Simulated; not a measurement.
# Single-point calculation of Al8As7Se

The run: single-point calculation of Al8As7Se (defect cell, 16 atoms in the cell). Method and program: DFT, PBE, plane waves, PAW, spin-polarised.

The structure derives from a Materials Project entry.

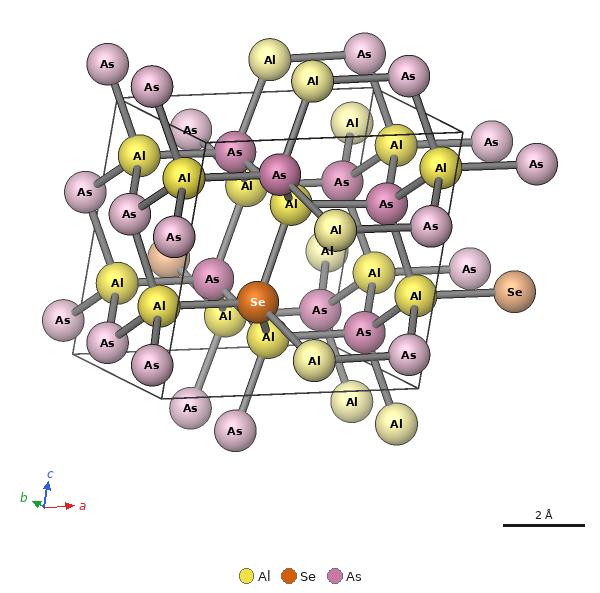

**Figure 1.** The input geometry (ball-and-stick view of the cell of the calculation, seen slightly off an axis; neighbours outside the cell are drawn fainter).

## The input
```yaml
crystal:
  lattice:
    - [0.0, 0.0, 6.6411715163]
    - [8.0833077195, 0.0, 0.0]
    - [-4.0416538597, 7.0003498317, 0.0]
  atoms:
    - { symbol: Al, position: [-0.0100485614, 0.1666666667, 0.3333333333], spin: 0.2 }
    - { symbol: Al, position: [0.0003266363, 0.1649504614, 0.8324752307] }
    - { symbol: Al, position: [0.0003266363, 0.6675247693, 0.3350495386] }
    - { symbol: Al, position: [0.0003266363, 0.6675247693, 0.8324752307] }
    - { symbol: Al, position: [0.5046887245, 0.3397173242, 0.1602826758], spin: 0.2 }
    - { symbol: Al, position: [0.5046887245, 0.3397173242, 0.6794346484], spin: 0.2 }
    - { symbol: Al, position: [0.5046887245, 0.8205653516, 0.1602826758], spin: 0.2 }
    - { symbol: Al, position: [0.5041774035, 0.8333333333, 0.6666666667] }
    - { symbol: Se, position: [0.3741949695, 0.1666666667, 0.3333333333], spin: 0.2 }
    - { symbol: As, position: [0.3729651891, 0.1636507281, 0.8318253641] }
    - { symbol: As, position: [0.3729651891, 0.6681746359, 0.3363492719] }
    - { symbol: As, position: [0.3729651891, 0.6681746359, 0.8318253641] }
    - { symbol: As, position: [0.8765378823, 0.3339496329, 0.1660503671] }
    - { symbol: As, position: [0.8765378823, 0.3339496329, 0.6678992657] }
    - { symbol: As, position: [0.8765378823, 0.8321007343, 0.1660503671] }
    - { symbol: As, position: [0.8761208922, 0.8333333333, 0.6666666667] }
  host:
    lattice:
      - [4.0416538597, 0.0, 0.0]
      - [-2.0208269299, 3.5001749158, 0.0]
      - [0.0, 0.0, 6.6411715163]
    atoms:
      - { symbol: Al, position: [0.3333333333, 0.6666666667, 0.0006951204] }
      - { symbol: Al, position: [0.6666666667, 0.3333333333, 0.5006951204] }
      - { symbol: As, position: [0.3333333333, 0.6666666667, 0.3753048796] }
      - { symbol: As, position: [0.6666666667, 0.3333333333, 0.8753048796] }
basis:
  ecutwfc: "800 eV"
  xc_grid: 2
kpoints:
  mp_grid: { grid: [3, 3, 3], shift: [0.0, 0.0, 0.0] }
hamiltonian:
  xc: pbe
scf:
  occupations: { method: gaussian, width: 0.01 }
  lower_state_search: "off"
output:
  forces: true
  eigenvalues: true
magnetization:
  spin_polarized: true
```

Run as:
```bash
dft run input.yaml --threads 4 --pin off --max-ram 10240MiB --backend cpu --events-out ev --progress --plain --runs-dir out
```

## Output
```
Engine: dft, aarch64-unknown-linux-gnu
Pseudopotentials: kind: paw
Pseudopotential: Al, paw, valence charge 3, recommended cutoff 420 eV (normal), Al.paw
Pseudopotential: Se, paw, valence charge 16, recommended cutoff 420 eV (normal), Se.paw
Pseudopotential: As, paw, valence charge 15, recommended cutoff 420 eV (normal), As.paw
Functional definition: PBE
  parameter kappa = 0.804
  parameter beta = 0.06672455060314922
  exchange = pbe_x(kappa = kappa, mu = beta*pi^2/3)
  correlation = pbe_c(beta = beta)
Crystal: 16 atoms, lattice volume = 375.797 Å³
Basis set: ecut = 800 eV, 19297 PW (Γ), exchange–correlation on 128×150×150 points (8 copies of the dense FFT grid, shifted against one another)
Bands: 89, of which v1, the nominal top of the filled ones, is band 73 counted from 1 (72 counted from 0)
Symmetry: 6 space group operations
Space group: P3m1 (ITA 156), of the structure as read, at distance tolerance 7.2e-5 Å
Magnetic group: BNS 156.49 (UNI 1279), of the structure as read, at distance tolerance 7.2e-5 Å
k-points: 7 of 27 (time reversal used)
Non-local potential: Al, projectors of the file, l = 0: 2, l = 1: 2, l = 2: 1
Non-local potential: Se, projectors of the file, l = 0: 2, l = 1: 2, l = 2: 3, l = 3: 1
Non-local potential: As, projectors of the file, l = 0: 2, l = 1: 2, l = 2: 3, l = 3: 1
PAW form: soft (Blöchl's): semilocal exchange-correlation on the pseudo side does not see the compensation charge
PAW one-centre angular grid: Al, 110 points (default); XC on 64 Gauss nodes
PAW one-centre angular grid: Se, 590 points (default); XC on 64 Gauss nodes
PAW one-centre angular grid: As, 590 points (default); XC on 64 Gauss nodes
Initial density: superposition of atomic densities (chi_scale 0.1, normalization cell, long waves kept (reshape's long-wave potential 0.20 eV rms))
Starting moments: Σ|m| = 1 μB on 5 of 16 sites
Initial wavefunctions: pseudopotential atomic-orbital guess
Functional: x = pbe(κ = 0.804, μ = 0.2195149727645171), c = pbe(β = 0.06672455060314922)
SCF iter   1: F=—  HF=-43774.795712 eV  |F-HF|=—  |Δ(HF+E_count)|=         —  Δρ=2.39e-2 (↑2.39e-2 ↓2.17e-2)  dr2=1.99e1  dr2_m=6.53e-2  M=0.259 μB ∫|m|=0.307 μB  β_m=0.30  ethr=3.10e-3  ⟨swp⟩=7.1  Hψ=5151  notcnv=0  defer=8
preconditioner: auto → Resta (q_TF=auto, 2.328 Å⁻¹)  ε∞=4.2  [insulator: Δε(μ)=0.044 eV  Ē_g=8.574 eV  σ=0.010 eV  W_gap=0.82  n_scr=70 (ndim 8)  ℏωp=15.4 eV  f_vac=0.000  D(μ)=8.54/eV (n_scr^D=46)  ε∞_Penn≈4.2]
spin=Collinear: Resta preconditioning applied to the charge; magnetization (m = ρ↑ − ρ↓) channel mixes plain (no charge-response kernel on spin).
SCF iter   2: F=—  HF=-43771.546682 eV  |F-HF|=—  |Δ(HF+E_count)|=    3.25e0  Δρ=1.64e-2 (↑1.64e-2 ↓1.49e-2)  dr2=8.40e0  dr2_m=3.18e-2  M=0.267 μB ∫|m|=0.299 μB  β_m=0.30  ethr=3.10e-3  ⟨swp⟩=3.0  Hψ=1810  notcnv=0  defer=136
SCF iter   3: F=—  HF=-43769.306075 eV  |F-HF|=—  |Δ(HF+E_count)|=    2.24e0  Δρ=6.57e-3 (↑6.57e-3 ↓6.06e-3)  dr2=4.92e-1  dr2_m=1.52e-2  M=0.263 μB ∫|m|=0.288 μB  β_m=0.30  ethr=3.10e-3  ⟨swp⟩=3.6  Hψ=2095  notcnv=0  defer=135
SCF iter   4: F=—  HF=-43769.190885 eV  |F-HF|=—  |Δ(HF+E_count)|=   1.15e-1  Δρ=2.78e-3 (↑2.78e-3 ↓2.66e-3)  dr2=7.20e-2  dr2_m=7.70e-3  M=0.191 μB ∫|m|=0.221 μB  β_m=0.30  ethr=3.39e-4  ⟨swp⟩=3.4  Hψ=2304  notcnv=0  defer=130
SCF iter   5: F=—  HF=-43769.200917 eV  |F-HF|=—  |Δ(HF+E_count)|=   1.00e-2  Δρ=1.49e-3 (↑1.21e-3 ↓1.49e-3)  dr2=1.21e-2  dr2_m=3.89e-3  M=0.173 μB ∫|m|=0.198 μB  β_m=0.30  ethr=4.97e-5  ⟨swp⟩=2.8  Hψ=1717  notcnv=0  defer=130
SCF iter   6: F=—  HF=-43769.199876 eV  |F-HF|=—  |Δ(HF+E_count)|=   1.04e-3  Δρ=9.97e-4 (↑7.06e-4 ↓9.97e-4)  dr2=2.82e-3  dr2_m=1.94e-3  M=0.180 μB ∫|m|=0.197 μB  β_m=0.30  ethr=8.36e-6  ⟨swp⟩=3.6  Hψ=2336  notcnv=0  defer=130
SCF iter   7: F=—  HF=-43769.202784 eV  |F-HF|=—  |Δ(HF+E_count)|=   2.91e-3  Δρ=5.80e-4 (↑5.62e-4 ↓5.80e-4)  dr2=4.64e-4  dr2_m=1.02e-3  M=0.158 μB ∫|m|=0.174 μB  β_m=0.30  ethr=1.94e-6  ⟨swp⟩=2.7  Hψ=1697  notcnv=0  defer=130
Mixer restart at iter 7: flushing history
spin-set hold released at iteration 7 (site moments contracting): the magnetisation degrees of freedom join the quasi-Newton model from the next iteration; the mixer history was flushed
SCF iter   8: F=—  HF=-43769.202926 eV  |F-HF|=—  |Δ(HF+E_count)|=   1.42e-4  Δρ=4.21e-4 (↑4.21e-4 ↓4.17e-4)  dr2=2.68e-4  dr2_m=5.52e-4  M=0.138 μB ∫|m|=0.153 μB  β_m=0.57  ethr=3.20e-7  ⟨swp⟩=2.0  Hψ=2110  notcnv=0  defer=130
SCF iter   9: F=—  HF=-43769.203718 eV  |F-HF|=—  |Δ(HF+E_count)|=   7.92e-4  Δρ=1.12e-4 (↑1.05e-4 ↓1.12e-4)  dr2=7.86e-5  dr2_m=3.32e-5  M=0.099 μB ∫|m|=0.109 μB  β_m=0.65  ethr=1.85e-7  ⟨swp⟩=2.1  Hψ=2227  notcnv=0  defer=130
SCF iter  10: F=—  HF=-43769.203943 eV  |F-HF|=—  |Δ(HF+E_count)|=   2.26e-4  Δρ=4.19e-5 (↑4.19e-5 ↓4.14e-5)  dr2=2.21e-5  dr2_m=3.98e-6  M=0.090 μB ∫|m|=0.096 μB  β_m=0.83  ethr=5.42e-8  ⟨swp⟩=2.1  Hψ=2264  notcnv=0  defer=130
SCF iter  11: F=—  HF=-43769.203977 eV  |F-HF|=—  |Δ(HF+E_count)|=   3.34e-5  Δρ=1.42e-5 (↑1.42e-5 ↓1.38e-5)  dr2=2.85e-6  dr2_m=4.29e-7  M=0.084 μB ∫|m|=0.088 μB  β_m=0.88  ethr=1.53e-8  ⟨swp⟩=2.6  Hψ=1995  notcnv=0  defer=130
SCF iter  12: F=—  HF=-43769.203982 eV  |F-HF|=—  |Δ(HF+E_count)|=   4.88e-6  Δρ=6.70e-6 (↑6.70e-6 ↓5.48e-6)  dr2=4.04e-7  dr2_m=9.58e-8  M=0.080 μB ∫|m|=0.083 μB  β_m=0.83  ethr=1.97e-9  ⟨swp⟩=2.2  Hψ=2145  notcnv=0  defer=130
SCF iter  13: F=—  HF=-43769.203982 eV  |F-HF|=—  |Δ(HF+E_count)|=   6.75e-7  Δρ=4.51e-6 (↑4.51e-6 ↓3.48e-6)  dr2=1.04e-7  dr2_m=4.74e-8  M=0.078 μB ∫|m|=0.081 μB  β_m=0.91  ethr=6.90e-11  ⟨swp⟩=14.6  Hψ=6521  notcnv=0
iter 14 did not close the SCF: its close was put off for a magnetic moment that had not settled (scf_convergence_deferred on its scf_iter line)
SCF iter  14: F=-43769.203983 eV  HF=-43769.203983 eV  |F-HF|=1.99e-8  |Δ(HF+E_count)|=   5.32e-7  Δρ=2.01e-6 (↑2.01e-6 ↓1.35e-6)  dr2=4.22e-8  dr2_m=7.40e-9  M=0.076 μB ∫|m|=0.078 μB  β_m=0.96  ethr=6.90e-11  ⟨swp⟩=5.4  Hψ=4331  notcnv=0
iter 15 did not close the SCF: its close was put off for a magnetic moment that had not settled (scf_convergence_deferred on its scf_iter line)
SCF iter  15: F=-43769.203983 eV  HF=-43769.203983 eV  |F-HF|=4.62e-9  |Δ(HF+E_count)|=   9.46e-8  Δρ=5.27e-7 (↑5.27e-7 ↓5.21e-7)  dr2=4.94e-9  dr2_m=5.06e-10  M=0.075 μB ∫|m|=0.077 μB  β_m=0.98  ethr=2.91e-11  ⟨swp⟩=2.0  Hψ=3831  notcnv=0
iter 16 did not close the SCF: its close was put off for a magnetic moment that had not settled (scf_convergence_deferred on its scf_iter line)
SCF iter  16: F=-43769.203983 eV  HF=-43769.203983 eV  |F-HF|=5.46e-10  |Δ(HF+E_count)|=   9.71e-9  Δρ=3.56e-7 (↑3.56e-7 ↓2.82e-7)  dr2=1.12e-9  dr2_m=2.74e-10  M=0.075 μB ∫|m|=0.077 μB  β_m=0.97  ethr=3.41e-12  ⟨swp⟩=1.1  Hψ=2971  notcnv=0
SCF iter  17: F=-43769.203983 eV  HF=-43769.203983 eV  |F-HF|=6.55e-11  |Δ(HF+E_count)|=   3.03e-9  Δρ=1.61e-7 (↑1.61e-7 ↓1.37e-7)  dr2=1.87e-10  dr2_m=6.25e-11  M=0.075 μB ∫|m|=0.077 μB  ethr=1.00e-12  ⟨swp⟩=1.3  Hψ=3574  notcnv=0
SCF 1 converged in 17 iterations: F = -43769.203983 eV  dr2 = 1.87e-10
  greatest PAW one-centre occupation: 1.000 electrons in one spin orbital (limit 2), on the Se atom at site 8 (counted from 0), in its partial waves of l = 2
```

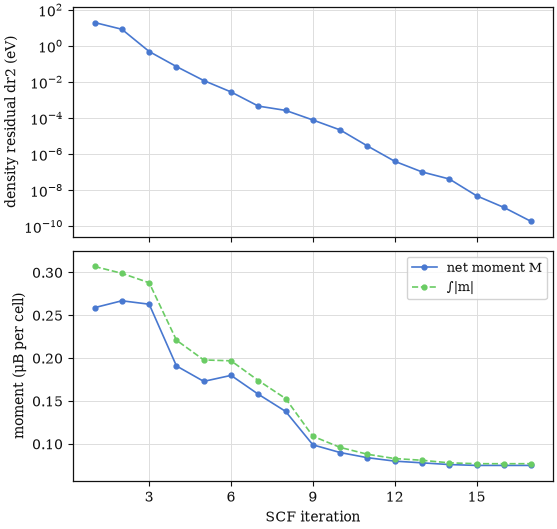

**Figure 2.** Convergence of the self-consistent field: density residual dr2 and magnetic moment against the SCF iteration. The residual falls at every step. The net moment goes from 0.3 to 0.1 μB per cell.

```
SCF converged after 17 iterations
Magnetization: 0.0746 μB (72.5373 up, 72.4627 down)
Absolute magnetization: 0.0768 μB (∫|ρ↑−ρ↓|, with the PAW one-centre terms)
Spin contamination: 0.0000 ħ² per cell (⟨S²⟩ above its minimum at these occupations)
Per-site moments (μB) at R_I (Å): [(0.001593207240683781, 1.0148372394691307), (0.001673214352712623, 1.0162478045191585), (0.001673214352712766, 1.0162478045191587), (0.0016732143527127526, 1.0162478045191587), (0.0031484510515450022, 1.0155615596631047), (0.00314845105154504, 1.0155615596631047), (0.0031484510515451046, 1.0155615596631047), (0.0029414642917915935, 1.0189329574164225), (0.0013761805862431127, 1.052628717003443), (0.0003471696462860232, 1.0155615596631047), (0.00034716964628581375, 1.015561559663105), (0.00034716964628578057, 1.0155615596631047), (0.0002838300020362827, 1.0148372394691307), (0.0002838300020362591, 1.0148372394691312), (0.0002838300020363205, 1.014837239469131), (0.0006115186694437937, 1.0162478045191585)]
Free energy (F): -43769.203983 eV
Harris-Foulkes:  -43769.203983 eV  (|F-HF|=6.55e-11)
Internal energy: -43769.203288 eV  (E = F + TS)
E sigma→0 (E₀):  -43769.203635 eV
Entropy (-TS):   -0.000695 eV (-0.043 meV/atom)
Fermi energy:    7.829016 eV
--- Per-component energies (eV) ---
  E_band       = -2314.846431
  E_kinetic    = 1021.832952
  E_local      = -17784.670120  (includes V_loc(G=0)·N_el)
  E_nonlocal   = -5204.935408
  E_hartree    = 9363.439146
  E_xc         = -974.523004
  E_vxc        = -882.095191  (∫ρ·V_xc dr)
  E_paw        = -18499.807304  (= ΣΔE_a)
  E_vpaw       = 1808.142808  (= ΣTr[D̂ρ^β])
  E_aug_tail   = -0.000022  (compensation charges beyond the density's cutoff)
  E_ewald      = -11690.539528
  E_smearing   = -0.000695  (= −TS)
  E_closure    = 0.000000  (closes the sum)
  Σ components = -43769.203983   (vs F -43769.203983, Δ=0.00e0)
--- Forces (eV/Å), atoms counted from 1 ---
  atom   1  Al     0.00000000    -0.00000000     0.01830114
  atom   2  Al     0.00048941     0.00028256    -0.00068029
  atom   3  Al    -0.00000000    -0.00056513    -0.00068029
  atom   4  Al    -0.00048941     0.00028256    -0.00068029
  atom   5  Al    -0.00818591     0.00472614    -0.00110433
  atom   6  Al    -0.00000000    -0.00945228    -0.00110433
  atom   7  Al     0.00818591     0.00472614    -0.00110433
  atom   8  Al    -0.00000000     0.00000000     0.00421421
  atom   9  Se    -0.00000000     0.00000000    -0.00534581
  atom  10  As    -0.00736565    -0.00425256    -0.00307645
  atom  11  As     0.00000000     0.00850512    -0.00307645
  atom  12  As     0.00736565    -0.00425256    -0.00307645
  atom  13  As    -0.00236492     0.00136539     0.00023602
  atom  14  As    -0.00000000    -0.00273078     0.00023602
  atom  15  As     0.00236492     0.00136539     0.00023602
  atom  16  As    -0.00000000     0.00000000    -0.00329243
  max |Σ_I F_I| component: 1.95e-6 eV/Å
--- Band table (eV; the first three rows and the last of 14) ---
  k-point 0 ↑: bands = ["-41.6163", "-41.6131", "-41.6131", "-41.6090", "-41.6090", "-28.3742", "-28.3735", "-28.3735", "-28.3702", "-28.3697", "-28.3697", "-28.3629", "-28.3629", "-28.3624", "-28.3588", "-28.3588", "-28.3580", "-28.3572", "-28.3572", "-28.3563", "-28.3554", "-28.3551", "-28.3549", "-28.3549", "-28.3548", "-28.3548", "-28.3505", "-28.3495", "-28.3495", "-28.3446", "-28.3441", "-28.3441", "-28.3435", "-28.3435", "-28.3429", "-28.2919", "-28.2886", "-28.2886", "-28.2792", "-28.2792", "-7.2213", "-5.4295", "-4.3860", "-4.3860", "-4.3706", "-4.0131", "-3.8410", "-3.8410", "0.3849", "0.5619", "0.5619", "0.6580", "1.3716", "1.3716", "1.3751", "2.2186", "2.5928", "2.5928", "3.5801", "3.5801", "3.7469", "3.9414", "4.0781", "4.0781", "4.7777", "4.7777", "5.1341", "5.1341", "5.2330", "5.7674", "5.9480", "5.9480", "7.3512", "7.7317", "7.8278", "7.8536", "7.8536", "8.8379", "9.0477", "9.0477", "9.4892", "9.7940", "9.7940", "10.0141", "10.0141", "10.4486", "10.6053", "10.6053", "10.6614"]
  k-point 1 ↑: bands = ["-41.6163", "-41.6131", "-41.6131", "-41.6090", "-41.6090", "-28.3741", "-28.3737", "-28.3735", "-28.3701", "-28.3698", "-28.3697", "-28.3629", "-28.3628", "-28.3625", "-28.3588", "-28.3586", "-28.3582", "-28.3572", "-28.3570", "-28.3565", "-28.3553", "-28.3551", "-28.3550", "-28.3549", "-28.3549", "-28.3548", "-28.3503", "-28.3497", "-28.3495", "-28.3445", "-28.3442", "-28.3441", "-28.3436", "-28.3434", "-28.3431", "-28.2919", "-28.2886", "-28.2886", "-28.2792", "-28.2792", "-7.2033", "-5.2910", "-4.7479", "-4.4231", "-4.2907", "-4.0304", "-3.8484", "-3.8138", "0.5564", "0.7762", "0.7890", "0.9106", "1.5635", "1.5871", "2.0024", "2.3055", "2.5373", "2.5978", "2.8894", "3.1118", "3.4918", "3.8863", "3.9424", "4.1117", "4.2508", "4.3789", "4.3924", "4.6127", "4.7206", "5.2331", "5.5449", "5.7353", "8.0278", "8.4710", "8.7969", "8.8172", "8.9611", "9.1921", "9.3885", "9.4634", "9.9172", "10.1075", "10.2989", "10.3811", "10.5280", "10.6098", "10.7535", "10.9902", "11.1574"]
  k-point 2 ↑: bands = ["-41.6163", "-41.6131", "-41.6131", "-41.6090", "-41.6090", "-28.3739", "-28.3739", "-28.3735", "-28.3700", "-28.3699", "-28.3697", "-28.3629", "-28.3627", "-28.3626", "-28.3588", "-28.3585", "-28.3584", "-28.3572", "-28.3568", "-28.3567", "-28.3552", "-28.3551", "-28.3550", "-28.3550", "-28.3549", "-28.3549", "-28.3502", "-28.3499", "-28.3495", "-28.3444", "-28.3444", "-28.3441", "-28.3436", "-28.3433", "-28.3432", "-28.2919", "-28.2886", "-28.2886", "-28.2792", "-28.2792", "-7.1943", "-5.0538", "-5.0317", "-4.6066", "-3.9754", "-3.9719", "-3.9627", "-3.9319", "0.6886", "0.8964", "0.9614", "1.1457", "1.2766", "1.9018", "2.4805", "2.5015", "2.5516", "2.7421", "2.8037", "2.8103", "3.2552", "3.4764", "3.5330", "3.7560", "3.8565", "3.8922", "4.7159", "4.7373", "5.0195", "5.0826", "5.1525", "5.2039", "8.2580", "9.2060", "9.3553", "9.5100", "9.5764", "9.7148", "9.8483", "9.8488", "9.9052", "9.9778", "10.1555", "10.3143", "10.3240", "10.9733", "11.1266", "11.1454", "11.4863"]
  k-point 6 ↓: bands = ["-41.6159", "-41.6126", "-41.6126", "-41.6085", "-41.6085", "-28.3737", "-28.3737", "-28.3733", "-28.3698", "-28.3697", "-28.3695", "-28.3628", "-28.3626", "-28.3625", "-28.3586", "-28.3583", "-28.3582", "-28.3571", "-28.3567", "-28.3566", "-28.3550", "-28.3550", "-28.3548", "-28.3547", "-28.3547", "-28.3546", "-28.3500", "-28.3497", "-28.3494", "-28.3443", "-28.3442", "-28.3440", "-28.3434", "-28.3432", "-28.3431", "-28.2914", "-28.2884", "-28.2884", "-28.2790", "-28.2790", "-7.1698", "-4.8289", "-4.8077", "-4.5929", "-4.2964", "-4.2748", "-4.0657", "-3.9415", "0.7490", "0.8178", "1.1358", "1.2233", "1.3948", "2.0284", "2.0286", "2.2014", "2.3521", "3.0314", "3.1987", "3.2867", "3.3741", "3.6732", "3.9642", "3.9837", "4.1999", "4.3570", "4.5229", "4.5630", "4.6585", "4.8165", "4.9213", "5.0189", "8.6341", "8.8002", "8.9571", "9.1643", "9.2842", "9.3126", "9.6382", "9.7188", "9.8096", "10.2178", "10.4166", "10.4779", "10.4867", "10.4939", "10.5312", "10.9022", "11.0041"]
```

## Summary

| quantity | value |
| --- | --- |
| outcome | converged |
| electrons treated | 145 |
| free energy | −43769.2040 eV |
| Fermi energy | 7.829 eV |
| gap on the k-point mesh | none (metallic) |
| net moment of the cell | 0.07 μB |
| integrated absolute moment | 0.08 μB |
| largest force (length of the vector) | 0.018 eV/Å |
| hardware | 4 threads of Arm Neoverse V1, 24 GiB of memory available, shared host |
| wall time | 76 s (CPU time 5 min) |
| peak memory | 2.4 GiB |

Settings chosen away from the usual ones: basis.ecutwfc set to 800 eV (from 420); scf.lower_state_search set to off.
